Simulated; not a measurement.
# Thermal expansion of BaTe

BaTe, cubic, space group Fm3̄m (No. 225); a = 7.168 Å. Computed with RPBE phonons from the program in the quasi-harmonic approximation.

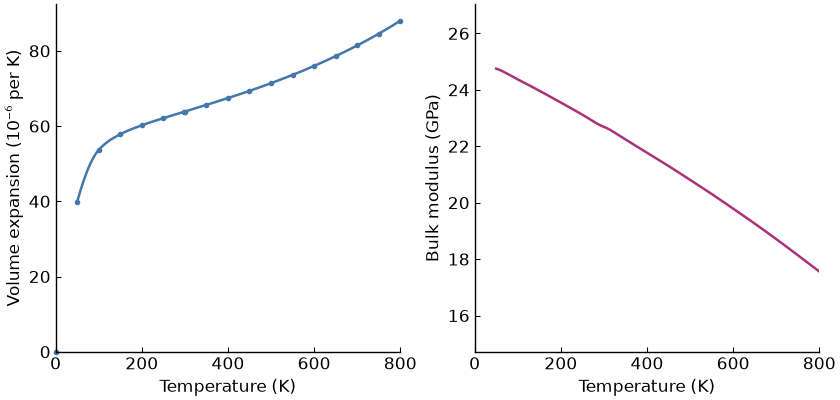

At 300 K the volume grows by 63.9 × 10⁻⁶ per kelvin, which is 21.3 × 10⁻⁶ for a length. The bulk modulus falls from 24.9 GPa near 0 K to 17.6 GPa at 800 K. These are quasi-harmonic values: phonons at several volumes, no other anharmonic effects.

The run (DFPT phonons and thermal expansion, RPBE, BaTe, 2 atoms, k-mesh 8×8×8, cutoff 487.2 eV, q-mesh 2×2×2) took 5.5 min on 4 threads of Arm Neoverse V2, shared host.
